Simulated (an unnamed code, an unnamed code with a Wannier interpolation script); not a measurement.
# TiO2 (Anatase): what limits a Wannier interpolation of GW

Wanted: errors and cost of interpolated bands of TiO2 (Anatase) under coarser or faulty settings.

Method: maximally localised Wannier functions, PBE, plane waves, PAW, in the unnamed code.

### 1. The structure

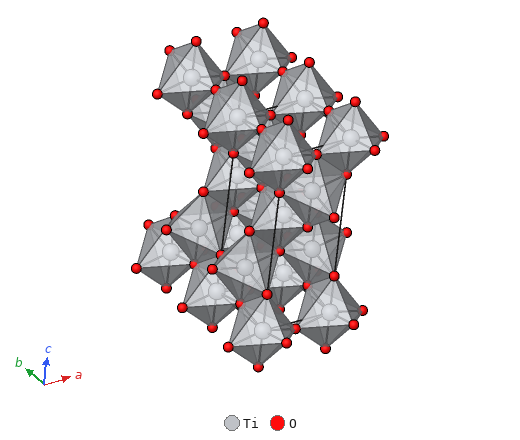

Start, viewed from a free direction; titanium light grey, oxygen red. 1×2×1 cells are drawn. This picture shows the conventional cell, with its axes. Some periodic images of atoms are drawn too.

The cell and positions come from the Crystallography Open Database and are kept as given unless a step says otherwise. The default PAW set here is soft_2. Its files were made with PBE.

### 2. Wannier model on 6×6×6

Localised functions give a small Hamiltonian that interpolates between mesh points at no cost.

File input.yaml:

```yaml
crystal:
  lattice:
    - [-1.8921, 1.8921, 4.7573]
    - [1.8921, -1.8921, 4.7573]
    - [1.8921, 1.8921, -4.7573]
  atoms:
    - { symbol: Ti, position: [0.0, 0.0, 0.0] }
    - { symbol: Ti, position: [0.75, 0.25, 0.5] }
    - { symbol: O, position: [0.2081, 0.2081, 0.0] }
    - { symbol: O, position: [0.9581, 0.4581, 0.5] }
    - { symbol: O, position: [0.5419, 0.0419, 0.5] }
    - { symbol: O, position: [0.7919, 0.7919, 0.0] }
kpoints:
  mp_grid: { grid: [6, 6, 6] }
hamiltonian:
  xc: pbe
scf:
  occupations: { method: fixed }
  n_extra_bands: 36
output:
  wannier:
    kmesh: [6, 6, 6]
    projections: [{ species: O, l: p, shell: 2 }, { species: Ti, l: d, shell: 3 }]
    minimise: true
    write_hr: true
    seedname: w
    conv_tol: 1.0e-07
    max_iter: 4000
    disentanglement:
      window: [2.46, 15.89]
      frozen_window: [2.46, 12.46]
      conv_tol: 1.0e-08
```

Started as:

```
$ dft run input.yaml --threads 3 --pin off --max-ram 64512MiB --backend cuda --events-out ev --progress --plain --runs-dir out --devices 1 --max-vram 24GiB  # rebuilt from the run's record
```

Numbers of over 12 decimals in the logs are rounded to 6 here.

Log:

```text
basis.fft_grid_basis auto: the FFT boxes are laid along the combinations [[1, 0, 1], [0, 1, 1], [0, 0, 1]] of the cell's own vectors, 3.784, 3.784 and 5.458 Å long. The dense box has 27×27×40 points. Along the cell's own vectors, as sized, it would have 40×40×40, 2.19 times as many. Of the 16 symmetry operations that the crystal satisfies within crystal.symmetry.tolerance (time reversal apart; of a slab, those that k [...]
scf.n_extra_bands = 36 over 24 filled bands (N_el = 48.0): the run solves 60 bands
GPUs: using 1 of 1 available (devices: 1).
Engine: dft, x86_64-unknown-linux-gnu
Pseudopotentials: kind: paw
Pseudopotential: Ti, paw, valence charge 12, recommended cutoff 420 eV (normal), Ti.paw
Pseudopotential: O, paw, valence charge 6, recommended cutoff 420 eV (normal), O.paw
Functional definition: PBE
  parameter kappa = 0.804
  parameter beta = 0.066725
  exchange = pbe_x(kappa = kappa, mu = beta*pi^2/3)
  correlation = pbe_c(beta = beta)
device memory: the entry about to start is reckoned to put 1.6 GiB on a device that reports 54.1 GiB free (of which the cap on the GPU budget leaves the run 24.0 GiB)
GPU FFT provider: cuFFT
GPU libraries: cuBLAS 13.8.2, cuFFT 12.4.0, cuSOLVER 12.3.4
Crystal: 6 atoms, lattice volume = 68.125 Å³
Basis set: ecut = 420 eV, 1315 PW (Γ), FFT grids on a1+a3, a2+a3, a3
Bands: 60, of which v1, the nominal top of the filled ones, is band 24 counted from 1 (23 counted from 0)
Symmetry: 16 space group operations
Space group: I41/amd (ITA 141), of the structure as read, at distance tolerance 4.1e-5 Å
k-points: 30 of 216
Non-local potential: Ti, projectors of the file, l = 0: 3, l = 1: 2, l = 2: 3, l = 3: 1
Non-local potential: O, projectors of the file, l = 0: 2, l = 1: 2, l = 2: 1
PAW form: soft (Blöchl's): semilocal exchange-correlation on the pseudo side does not see the compensation charge
PAW one-centre angular grid: Ti, 590 points (default); XC on 64 Gauss nodes
PAW one-centre angular grid: O, 110 points (default); XC on 64 Gauss nodes
Initial density: superposition of atomic densities (neutral atoms: chi_scale 0, normalization atom), corrected by the library's trained network
Initial wavefunctions: pseudopotential atomic-orbital guess
GPU buffer pool allocated for 29160 grid points (all kernels)
GPU transforms: local potential and band sums: pruned to the plane-wave sphere, on 25×25×40
Functional: x = pbe(κ = 0.804, μ = 0.219515), c = pbe(β = 0.066725)
SCF iter   1: F=—  HF=-7277.469414 eV  |F-HF|=—  |Δ(HF+E_count)|=         —  Δρ=3.43e-3  dr2=3.13e-3  ethr=1.77e-3  ⟨swp⟩=4.0  Hψ=6293  notcnv=0  defer=943
preconditioner: auto → none  [insulator: Δε(μ)=2.183 eV  Ē_g=23.422 eV  n_scr=14 (ndim 8)  ℏωp=25.4 eV  f_vac=0.102  ε∞_Penn≈2.2]
SCF iter   2: F=—  HF=-7277.471059 eV  |F-HF|=—  |Δ(HF+E_count)|=   1.64e-3  Δρ=2.62e-3  dr2=3.49e-3  ethr=6.53e-6  ⟨swp⟩=2.9  Hψ=2750  notcnv=0  defer=1020
SCF iter   3: F=—  HF=-7277.471136 eV  |F-HF|=—  |Δ(HF+E_count)|=   7.71e-5  Δρ=1.47e-3  dr2=1.00e-3  ethr=6.53e-6  ⟨swp⟩=2.0  Hψ=1420  notcnv=0  defer=1020
SCF iter   4: F=—  HF=-7277.471333 eV  |F-HF|=—  |Δ(HF+E_count)|=   1.97e-4  Δρ=6.18e-4  dr2=1.66e-4  ethr=2.09e-6  ⟨swp⟩=2.0  Hψ=1278  notcnv=0  defer=1020
SCF iter   5: F=—  HF=-7277.471451 eV  |F-HF|=—  |Δ(HF+E_count)|=   1.18e-4  Δρ=1.40e-4  dr2=8.76e-6  ethr=3.46e-7  ⟨swp⟩=2.2  Hψ=1147  notcnv=0  defer=900
SCF iter   6: F=—  HF=-7277.471148 eV  |F-HF|=—  |Δ(HF+E_count)|=   3.03e-4  Δρ=1.33e-5  dr2=4.71e-8  ethr=2.08e-10  ⟨swp⟩=12.8  Hψ=12638  notcnv=0
SCF iter   7: F=-7277.471148 eV  HF=-7277.471148 eV  |F-HF|=8.79e-10  |Δ(HF+E_count)|=   6.89e-8  Δρ=1.20e-6  dr2=2.95e-10  ethr=9.81e-11  ⟨swp⟩=2.0  Hψ=5399  notcnv=0
SCF 1 converged in 7 iterations: F = -7277.471148 eV  dr2 = 2.95e-10
[...]
device memory: the entry about to start is reckoned to put 1.7 GiB (of the 1.8 GiB reckoned in all, the device holds 0.1 GiB already) on a device that reports 54.1 GiB free (of which the cap on the GPU budget leaves the run 23.9 GiB)
NSCF: frozen V_eff on 30 k-points, pencils in batches of 32, up to order 240
[...]
device memory: the entry about to start is reckoned to put 1.5 GiB on a device that reports 52.3 GiB free (of which the cap on the GPU budget leaves the run 24.0 GiB)
NSCF: frozen V_eff on 34 k-points
the Wannier pass solved 34 of the 216 points of its mesh, and has the states at the others by symmetry: states obtained by the crystal's operations at points that were solved too leave a residual of 1.84e-13 eV (read by the count's bands and the next), within 8.33e-6 eV
SCF converged after 7 iterations
Free energy (F): -7277.471148 eV
Harris-Foulkes:  -7277.471148 eV  (|F-HF|=8.79e-10)
Internal energy: -7277.471148 eV  (E = F + TS)
E sigma→0 (E₀):  -7277.471148 eV
Fermi energy:    7.290137 eV
--- Per-component energies (eV) ---
  E_band       = -455.209413
  E_kinetic    = 1248.477635
  E_local      = -3570.334659  (includes V_loc(G=0)·N_el)
  E_nonlocal   = 196.560566
  E_hartree    = 1385.285347
  E_xc         = -492.964952
  E_vxc        = -624.308943  (∫ρ·V_xc dr)
  E_paw        = -2722.309591  (= ΣΔE_a)
  E_vpaw       = -476.184792  (= ΣTr[D̂ρ^β])
  E_aug_tail   = 0.010058  (compensation charges beyond the density's cutoff)
  E_ewald      = -3322.195552
  E_smearing   = -0.000000  (= −TS)
  E_closure    = -0.000000  (closes the sum)
  Σ components = -7277.471148   (vs F -7277.471148, Δ=0.00e0)
--- Band table (eV; the first three rows and the last of 30) ---
  k-point 0: bands = [... 20 lower, 6.5767, 6.5767, 6.8602, 6.8602, 9.4570, 10.1978, 11.3380, 11.3380, ... 32 higher]
  k-point 1: bands = [... 20 lower, 5.9961, 6.1682, 6.6813, 7.0711, 10.2979, 10.3997, 10.5941, 11.0349, ... 32 higher]
  k-point 2: bands = [... 20 lower, 5.2662, 6.3837, 6.7441, 7.2230, 10.4094, 10.6689, 10.8330, 11.1644, ... 32 higher]
  k-point 29: bands = [... 20 lower, 6.0736, 6.0736, 7.2096, 7.2096, 9.8144, 9.8144, 11.1182, 11.1182, ... 32 higher]
Wannier search: line search 1 of at most 4000: gauge-dependent spread (as the search counts it) 0.3206249 Å², largest recent change 4.0e-1 Å² and fall left 4.8e-5 Å² against conv_tol 1.0e-7 Å², 0 stops escaped
```

The job ended after 12 s (1 × NVIDIA H100 80GB HBM3 (shared by 3 runs) with 3 threads of AMD EPYC 7R13 (Zen 3), shared host; peak memory 1.1 GiB).

The column dr2 measures how far the density is from self-consistency, as an energy; F and HF (Harris–Foulkes) agree once it is small.

Numbers from this step:

```
gauge-invariant spread     : 15.57 Å²
diagonal spread            : 0.003270 Å²
off-diagonal spread        : 0.3130 Å²
total spread               : 15.89 Å²
least projectability       : 0.5579
localisation steps         : 33
disentanglement steps      : 31
r.m.s. interpolation error : 1.87e-4 eV
r.m.s. error near the gap  : 2.03e-4 eV
```

Near the gap the model misses directly solved bands by 0.2 meV r.m.s. and by 2 meV at most in the window tested. This tests the starting bands, not the corrections carried with them.

### 3. A faulty Wannier input

input.yaml, as its differences from that of step 2:

```diff
@@ -29,4 +29,4 @@
     disentanglement:
-      window: [2.46, 15.89]
-      frozen_window: [2.46, 12.46]
+      window: [-4.88, 8.55]
+      frozen_window: [-4.88, 5.12]
       conv_tol: 1.0e-08
```

Log:

```text
basis.fft_grid_basis auto: the FFT boxes are laid along the combinations [[1, 0, 1], [0, 1, 1], [0, 0, 1]] of the cell's own vectors, 3.784, 3.784 and 5.458 Å long. The dense box has 27×27×40 points. Along the cell's own vectors, as sized, it would have 40×40×40, 2.19 times as many. Of the 16 symmetry operations that the crystal satisfies within crystal.symmetry.tolerance (time reversal apart; of a slab, those that k [...]
scf.n_extra_bands = 36 over 24 filled bands (N_el = 48.0): the run solves 60 bands
GPUs: using 1 of 1 available (devices: 1).
[... 9 set-up lines as in the run before ...]
device memory: the entry about to start is reckoned to put 1.6 GiB on a device that reports 61.6 GiB free (of which the cap on the GPU budget leaves the run 24.0 GiB)
GPU FFT provider: cuFFT
GPU libraries: cuBLAS 13.8.2, cuFFT 12.4.0, cuSOLVER 12.3.4
Crystal: 6 atoms, lattice volume = 68.125 Å³
Basis set: ecut = 420 eV, 1315 PW (Γ), FFT grids on a1+a3, a2+a3, a3
Bands: 60, of which v1, the nominal top of the filled ones, is band 24 counted from 1 (23 counted from 0)
[... 2 set-up lines as in the run before ...]
k-points: 30 of 216
[...]
NSCF: frozen V_eff on 30 k-points, pencils in batches of 32, up to order 240
[...]
device memory: the entry about to start is reckoned to put 1.5 GiB on a device that reports 61.9 GiB free (of which the cap on the GPU budget leaves the run 24.0 GiB)
NSCF: frozen V_eff on 34 k-points
the Wannier pass solved 34 of the 216 points of its mesh, and has the states at the others by symmetry: states obtained by the crystal's operations at points that were solved too leave a residual of 1.84e-13 eV (read by the count's bands and the next), within 8.33e-6 eV
SCF converged after 7 iterations
Free energy (F): -7277.471148 eV
Harris-Foulkes:  -7277.471148 eV  (|F-HF|=8.79e-10)
Internal energy: -7277.471148 eV  (E = F + TS)
E sigma→0 (E₀):  -7277.471148 eV
Fermi energy:    7.290137 eV
--- Per-component energies (eV) ---
  E_band       = -455.209413
  E_kinetic    = 1248.477635
  E_local      = -3570.334659  (includes V_loc(G=0)·N_el)
  E_nonlocal   = 196.560566
  E_hartree    = 1385.285347
  E_xc         = -492.964952
  E_vxc        = -624.308943  (∫ρ·V_xc dr)
  E_paw        = -2722.309591  (= ΣΔE_a)
  E_vpaw       = -476.184792  (= ΣTr[D̂ρ^β])
  E_aug_tail   = 0.010058  (compensation charges beyond the density's cutoff)
  E_ewald      = -3322.195552
  E_smearing   = -0.000000  (= −TS)
  E_closure    = -0.000000  (closes the sum)
  Σ components = -7277.471148   (vs F -7277.471148, Δ=0.00e0)
--- Band table (eV; the first three rows and the last of 30) ---
  k-point 0: bands = [... 20 lower, 6.5767, 6.5767, 6.8602, 6.8602, 9.4570, 10.1978, 11.3380, 11.3380, ... 32 higher]
  k-point 1: bands = [... 20 lower, 5.9961, 6.1682, 6.6813, 7.0711, 10.2979, 10.3997, 10.5941, 11.0349, ... 32 higher]
  k-point 2: bands = [... 20 lower, 5.2662, 6.3837, 6.7441, 7.2230, 10.4094, 10.6689, 10.8330, 11.1644, ... 32 higher]
  k-point 29: bands = [... 20 lower, 6.0736, 6.0736, 7.2096, 7.2096, 9.8144, 9.8144, 11.1182, 11.1182, ... 32 higher]
```

The job ended after 10 s (1 × NVIDIA H100 80GB HBM3 (shared by 3 runs) with 3 threads; peak memory 1 GiB).

The self-consistent loop converged; the step after it was not made. The program's words: output.wannier: at mesh point 0 (counted from 0) output.wannier.disentanglement.window holds 12 states for 22 functions, beside 0 of inner shells that are left out. Raise the window's top, and output.wannier.disentanglement.top_band where it is typed. No Wannier file is written

The fault put into this input: windows typed from the Fermi level.

### 4. G0W0: 6×6×6 mesh, 284 empty bands, screening to 150 eV

G0W0 replaces the xc potential by the self-energy, built once from these orbitals. Only a window of levels is corrected, while the sums run over the empty bands that the input names.

This step: G0W0 on PBE, plane waves, PAW.

input.yaml, the sections that differ from step 3:

```yaml
scf:
  occupations: { method: fixed }
gw:
  n_empty_bands: 284
  ecut_chi: 150.0
  qp_bands: [v12, c8]
  screening: { model: contour_deformation }
# crystal, kpoints, hamiltonian: as in step 3
# output: removed
```

Log:

```text
GPUs: using 1 of 1 available (devices: 1).
[...]
GPU FFT provider: cuFFT
GPU libraries: cuBLAS 13.8.2, cuFFT 12.4.0, cuSOLVER 12.3.4
Crystal: 6 atoms, lattice volume = 68.125 Å³
Basis set: ecut = 420 eV, 1315 PW (Γ)
Bands: 30, of which v1, the nominal top of the filled ones, is band 24 counted from 1 (23 counted from 0)
[... 1 set-up line as in the run before ...]
[...]
k-points: 30 of 216
[...]
0    20      6.5653   -26.0713     4.4008   -21.3412  0.7132     6.2338     6.2360  root
[...]
29    29     11.5990   -15.0564    -6.6700   -22.8206  0.6894    12.7312    12.6932  root
    29    30     11.5990   -15.0564    -6.6700   -22.8206  0.6894    12.7312    12.6932  root
    29    31     12.3030   -16.4589    -7.1126   -24.9897  0.7075    13.7797    13.7213  root
    29    32     12.3030   -16.4589    -7.1126   -24.9897  0.7075    13.7797    13.7213  root
[key lines of the parts left out:]
SCF converged after 6 iterations
Free energy (F): -7277.471112 eV
Fermi energy:    7.290149 eV
```

It took 92 s on 1 × NVIDIA H100 80GB HBM3 (shared by 3 runs) with 3 threads; peak memory 1.7 GiB.

The G0W0 gap on the mesh is 3.621 eV.

### 5. G0W0: 3×3×3 mesh, 284 empty bands, screening to 150 eV

input.yaml, as its differences from that of step 4:

```diff
@@ -13,3 +13,3 @@
 kpoints:
-  mp_grid: { grid: [6, 6, 6] }
+  mp_grid: { grid: [3, 3, 3] }
 hamiltonian:
```

Log:

```text
GPUs: using 1 of 1 available (devices: 1).
[...]
GPU FFT provider: cuFFT
GPU libraries: cuBLAS 13.8.2, cuFFT 12.4.0, cuSOLVER 12.3.4
Crystal: 6 atoms, lattice volume = 68.125 Å³
Basis set: ecut = 420 eV, 1315 PW (Γ)
Bands: 30, of which v1, the nominal top of the filled ones, is band 24 counted from 1 (23 counted from 0)
[... 1 set-up line as in the run before ...]
[...]
k-points: 6 of 27
[...]
1    15      3.1365   -23.4837     5.4916   -17.6705  0.5977     2.8072     2.8149  root ?
[...]
5    29     11.3043   -14.6385    -7.2739   -23.0923  0.6852    12.5310    12.4842  root
     5    30     11.8141   -15.2320    -7.0012   -23.3602  0.6777    12.9884    12.9411  root
     5    31     12.6458   -16.2572    -7.2259   -24.8548  0.6985    14.0768    14.0174  root
     5    32     13.3428   -16.1323    -6.8658   -24.2798  0.6968    14.6796    14.6246  root
[key lines of the parts left out:]
SCF converged after 6 iterations
Free energy (F): -7277.486354 eV
Fermi energy:    7.222367 eV
```

Run time: 6.7 s. Hardware: 1 × NVIDIA H100 80GB HBM3 (shared by 3 runs) with 3 threads; peak memory 1.1 GiB.

The G0W0 gap on the mesh is 3.708 eV.

### 6. G0W0: 6×6×6 mesh, 132 empty bands, screening to 90 eV, plasmon pole

input.yaml, as its differences from that of step 5:

```diff
@@ -13,3 +13,3 @@
 kpoints:
-  mp_grid: { grid: [3, 3, 3] }
+  mp_grid: { grid: [6, 6, 6] }
 hamiltonian:
@@ -19,5 +19,5 @@
 gw:
-  n_empty_bands: 284
-  ecut_chi: 150.0
+  n_empty_bands: 132
+  ecut_chi: 90
   qp_bands: [v12, c8]
-  screening: { model: contour_deformation }
+  screening: { model: godby_needs }
```

Log:

```text
GPUs: using 1 of 1 available (devices: 1).
[...]
GPU FFT provider: cuFFT
GPU libraries: cuBLAS 13.8.2, cuFFT 12.4.0, cuSOLVER 12.3.4
Crystal: 6 atoms, lattice volume = 68.125 Å³
Basis set: ecut = 420 eV, 1315 PW (Γ)
Bands: 30, of which v1, the nominal top of the filled ones, is band 24 counted from 1 (23 counted from 0)
[... 1 set-up line as in the run before ...]
[...]
k-points: 30 of 216
[...]
0    20      6.5653   -26.0713     4.6902   -21.3412  0.7706     6.5254     6.5254  root
[...]
29    29     11.5990   -15.0564    -6.1250   -22.8206  0.7667    13.2483    13.2382  root
    29    30     11.5990   -15.0564    -6.1250   -22.8206  0.7667    13.2483    13.2382  root
    29    31     12.3030   -16.4589    -6.5927   -24.9897  0.7742    14.2636    14.2412  root
    29    32     12.3030   -16.4589    -6.5927   -24.9897  0.7742    14.2636    14.2412  root
[key lines of the parts left out:]
SCF converged after 6 iterations
Free energy (F): -7277.471112 eV
Fermi energy:    7.290149 eV
```

It took 3.4 min on 1 × NVIDIA H100 80GB HBM3 (shared by 3 runs) with 3 threads; peak memory 1.9 GiB; 7.5 min of CPU time.

The G0W0 gap on the mesh is 3.646 eV.

### 7. Interpolated results

Times are wall times on 1 × NVIDIA H100 80GB HBM3 (shared by 3 runs) with 3 threads of AMD EPYC 7R13 (Zen 3), shared host, good to a factor of about two.

```
GW mesh  empty bands  cutoff (eV)            frequency  gap on mesh (eV)  gap over zone (eV)  direct gap (eV)  valence width (eV)  GW time
  6×6×6          284          150  contour deformation             3.621               3.571            3.936               4.806     92 s
  3×3×3          284          150  contour deformation             3.708               3.584            3.955               4.794    6.7 s
  6×6×6          132           90         plasmon pole             3.646               3.595            3.967               5.228  3.4 min
```

### 8. Summary of results

```yaml
6x6x6_mesh_284_empty_bands_screening_to_150_ev: 3.57 eV
3x3x3_mesh_284_empty_bands_screening_to_150_ev: 3.58 eV
6x6x6_mesh_132_empty_bands_screening_to_90_ev_plasmon_pole: 3.59 eV
```

The largest change, +0.02 eV in the gap over the zone, comes with 6×6×6 mesh, 132 empty bands, screening to 90 eV, plasmon pole. The first run is a reference, not a converged one, and where a row moves several settings no single cause can be named. Rows on another GW mesh add that mesh's corrections to the bands of the one model. With 3×3×3 mesh, 284 empty bands, screening to 150 eV the gap over the zone moves by +0.01 eV and that on the mesh by +0.09 eV. With 6×6×6 mesh, 132 empty bands, screening to 90 eV, plasmon pole the gap over the zone moves by +0.02 eV and that on the mesh by +0.03 eV. Gaps over the zone and on the mesh differ where an edge lies off the mesh, or where a GW run starts from another density: the starting gap over the zone is 2.119 eV, on the GW meshes it is 2.167 eV and 2.239 eV.

[Paths, hosts, dates, memory and timing lines, banners, echoed tables and standing remarks are left out of the program output.]

[Logs are printed without paths, hosts, clocks, repeated set-up lines and the standing remarks that a program may print on its own settings, such as how far it seeks lower states.]

[Runs of the session that timed out or met a known fault of the program may be left out.]

[Hosts, paths, dates, database ids (printed as entryN), source tags and the programs' standing remarks are cut or masked in the printed files.]
